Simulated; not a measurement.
## Single-point calculation, with input and output: MgS

System: MgS (2 atoms in the cell).
Method: DFT PBE, scalar-relativistic, plane waves, PAW, no spin polarisation.

The structure derives from a Materials Project entry. It belongs to a series of runs on one base structure; here: band edges sought over the zone. Figures and captions count atoms from 1; the log counts them from 0 in places.

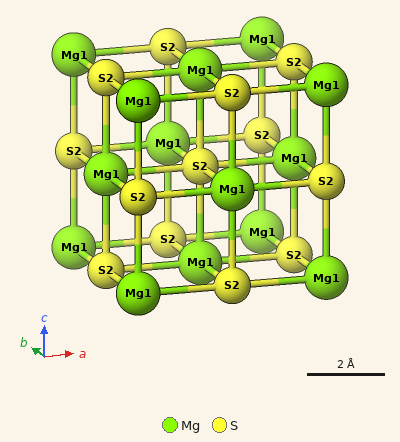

**Figure 1.** The structure (ball-and-stick view of the cell 4 times as large as that of the calculation, set on its symmetry axes, seen slightly off an axis; atoms are numbered from 1 in the order of the input). An atom can appear more than once, as a periodic image.

Key numbers:

```csv
quantity,value
outcome,converged
space group (tolerance 0.01 Å),Fm-3m (225)
electrons treated,16
free energy,−2828.7488 eV
Fermi energy,7.593 eV
gap on the k-point mesh,2.76 eV
gap on the band path,2.76 eV
pressure,0.00 GPa
largest force (length of the vector),under 0.001 eV/Å
hardware,"8 threads of Arm Neoverse V2, 112 GiB of memory available, shared host"
wall time,0.98 s (CPU time 3 s)
peak memory,0.28 GiB
```

Input file:
```yaml
crystal:
  lattice:
    - [0.0, 2.6148774652, 2.6148774652]
    - [2.6148774652, 0.0, 2.6148774652]
    - [2.6148774652, 2.6148774652, 0.0]
  atoms:
    - { symbol: Mg, position: [0.0, 0.0, 0.0] }
    - { symbol: S, position: [0.5, 0.5, 0.5] }
basis:
  ecutwfc: 420
  xc_grid: 2
kpoints:
  mp_grid: { grid: [8, 8, 8] }
  band_path: { path: [VBM, CBM], npoints: 2 }
hamiltonian:
  xc: pbe
scf:
  occupations: { method: gaussian, width: 0.02 }
output:
  forces: true
  stress: true
  eigenvalues: true
```

Launched with:
```bash
dft run input.yaml --threads 8 --pin off --max-ram 16384MiB --backend cpu --events-out ev --progress --plain --runs-dir out
```

What the program printed:
```
Engine: dft, aarch64-unknown-linux-gnu
Pseudopotentials: kind: paw
Pseudopotential: Mg, paw, valence charge 10, recommended cutoff 420 eV (normal), Mg.paw
Pseudopotential: S, paw, valence charge 6, recommended cutoff 420 eV (normal), S.paw
Functional definition: PBE
  parameter kappa = 0.804
  parameter beta = 0.06672455060314922
  exchange = pbe_x(kappa = kappa, mu = beta*pi^2/3)
  correlation = pbe_c(beta = beta)
Crystal: 2 atoms, lattice volume = 35.759 Å³
Basis set: ecut = 420 eV, 725 PW (Γ), exchange–correlation on 50×50×50 points (8 copies of the dense FFT grid, shifted against one another)
Bands: 12, of which v1, the nominal top of the filled ones, is band 8 counted from 1 (7 counted from 0)
Symmetry: 48 space group operations
Space group: Fm-3m (ITA 225), of the structure as read, at distance tolerance 3.3e-5 Å
k-points: 29 of 512
Non-local potential: Mg, projectors of the file, l = 0: 3, l = 1: 2, l = 2: 1
Non-local potential: S, projectors of the file, l = 0: 2, l = 1: 2, l = 2: 2
PAW form: soft (Blöchl's): semilocal exchange-correlation on the pseudo side does not see the compensation charge
PAW one-centre angular grid: Mg, 110 points (default); XC on 64 Gauss nodes
PAW one-centre angular grid: S, 110 points (default); XC on 64 Gauss nodes
Initial density: superposition of atomic densities (neutral atoms: chi_scale 0, normalization atom), corrected by the library's trained network
Initial wavefunctions: pseudopotential atomic-orbital guess
Functional: x = pbe(κ = 0.804, μ = 0.2195149727645171), c = pbe(β = 0.06672455060314922)
SCF iter   1: F=—  HF=-2828.748782 eV  |F-HF|=—  |Δ(HF+E_count)|=         —  Δρ=4.06e-4  dr2=4.20e-5  ethr=1.77e-3  ⟨swp⟩=7.4  Hψ=2183  notcnv=0
preconditioner: auto → none  [insulator: Δε(μ)=2.750 eV  Ē_g=11.663 eV  σ=0.020 eV  W_gap=1.00  n_scr=8 (ndim 8)  ℏωp=17.6 eV  f_vac=0.000  D(μ)=0.00/eV (n_scr^D=0)  ε∞_Penn≈3.3]
SCF iter   2: F=—  HF=-2828.748744 eV  |F-HF|=—  |Δ(HF+E_count)|=   3.72e-5  Δρ=3.05e-4  dr2=4.46e-5  ethr=2.63e-7  ⟨swp⟩=3.0  Hψ=935  notcnv=0
SCF iter   3: F=—  HF=-2828.748760 eV  |F-HF|=—  |Δ(HF+E_count)|=   1.54e-5  Δρ=1.31e-4  dr2=5.78e-6  ethr=2.63e-7  ⟨swp⟩=2.0  Hψ=461  notcnv=0
SCF iter   4: F=—  HF=-2828.748763 eV  |F-HF|=—  |Δ(HF+E_count)|=   3.28e-6  Δρ=5.84e-5  dr2=1.59e-6  ethr=3.61e-8  ⟨swp⟩=2.1  Hψ=468  notcnv=0
SCF iter   5: F=—  HF=-2828.748763 eV  |F-HF|=—  |Δ(HF+E_count)|=   3.09e-7  Δρ=2.91e-5  dr2=4.75e-7  ethr=9.96e-9  ⟨swp⟩=1.0  Hψ=352  notcnv=0
SCF iter   6: F=-2828.748763 eV  HF=-2828.748763 eV  |F-HF|=3.86e-8  |Δ(HF+E_count)|=   1.51e-7  Δρ=9.56e-6  dr2=5.18e-8  ethr=6.25e-10  ⟨swp⟩=3.4  Hψ=1201  notcnv=0
SCF 1 converged in 6 iterations: F = -2828.748763 eV  dr2 = 5.18e-8
  greatest PAW one-centre occupation: 1.000 electrons in one spin orbital (limit 2), on the Mg atom at site 0 (counted from 0), in its partial waves of l = 0
NSCF: frozen V_eff on 16 k-points
NSCF: frozen V_eff on 16 k-points
NSCF: frozen V_eff on 16 k-points
NSCF: frozen V_eff on 5 k-points
NSCF: frozen V_eff on 5 k-points
NSCF: frozen V_eff on 11 k-points
NSCF: frozen V_eff on 9 k-points
NSCF: frozen V_eff on 5 k-points
NSCF: frozen V_eff on 9 k-points
NSCF: frozen V_eff on 4 k-points
NSCF: frozen V_eff on 6 k-points
NSCF: frozen V_eff on 4 k-points
NSCF: frozen V_eff on 6 k-points
NSCF: frozen V_eff on 4 k-points
NSCF: frozen V_eff on 3 k-points
SCF converged after 6 iterations
Free energy (F): -2828.748763 eV
Harris-Foulkes:  -2828.748763 eV  (|F-HF|=3.86e-8)
Internal energy: -2828.748763 eV  (E = F + TS)
E sigma→0 (E₀):  -2828.748763 eV
Fermi energy:    7.593099 eV
--- Per-component energies (eV) ---
  E_band       = -334.533029
  E_kinetic    = 184.900520
  E_local      = -1673.503784  (includes V_loc(G=0)·N_el)
  E_nonlocal   = 123.390359
  E_hartree    = 595.617358
  E_xc         = -127.571901
  E_vxc        = -126.804712  (∫ρ·V_xc dr)
  E_paw        = -893.121096  (= ΣΔE_a)
  E_vpaw       = -33.749701  (= ΣTr[D̂ρ^β])
  E_aug_tail   = -0.000001  (compensation charges beyond the density's cutoff)
  E_ewald      = -1038.460218
  E_smearing   = -0.000000  (= −TS)
  E_closure    = 0.000000  (closes the sum)
  Σ components = -2828.748763   (vs F -2828.748763, Δ=0.00e0)
--- Forces (eV/Å), atoms counted from 1 ---
  atom   1  Mg    -0.00000000    -0.00000000    -0.00000000
  atom   2  S      0.00000000    -0.00000000     0.00000000
  max |Σ_I F_I| component: 4.22e-30 eV/Å
--- Stress (GPa, compression-positive) ---
        0.002343      -0.000000      -0.000000
       -0.000000       0.002343       0.000000
       -0.000000       0.000000       0.002343
  P = ⅓ Tr σ = 0.0023 GPa (0.023 kbar)
--- Band table (eV; the first three rows and the last of 29) ---
  k-point 0: bands = ["-68.5378", "-35.2894", "-35.2894", "-35.2894", "-6.3660", "6.2143", "6.2143", "6.2143", "9.8179", "14.1400", "14.1400", "14.1400"]
  k-point 1: bands = ["-68.5377", "-35.2903", "-35.2895", "-35.2895", "-6.2178", "5.1785", "6.1165", "6.1165", "10.6241", "13.8202", "14.3792", "14.3792"]
  k-point 2: bands = ["-68.5376", "-35.2924", "-35.2898", "-35.2898", "-5.8178", "3.4490", "5.9026", "5.9026", "11.1190", "13.9914", "13.9914", "14.4219"]
  k-point 28: bands = ["-68.5374", "-35.2933", "-35.2933", "-35.2917", "-4.6958", "3.0593", "3.0593", "3.9032", "11.4070", "14.1237", "14.1237", "14.2158"]
```

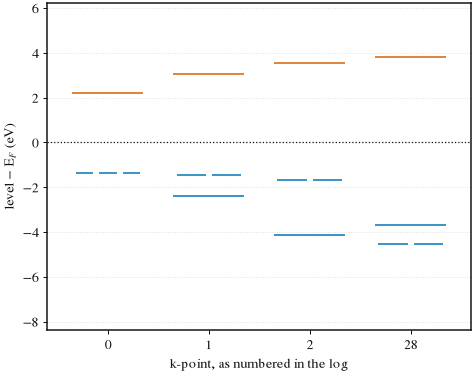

**Figure 2.** Kohn–Sham levels near the Fermi level (dotted) at the few k-points that the log prints; levels within 0.02 eV of each other stand side by side. Among these points the highest filled and lowest empty levels are 3.60 eV apart; the gap on the full mesh, 2.76 eV, has an edge at a point that isn't printed.
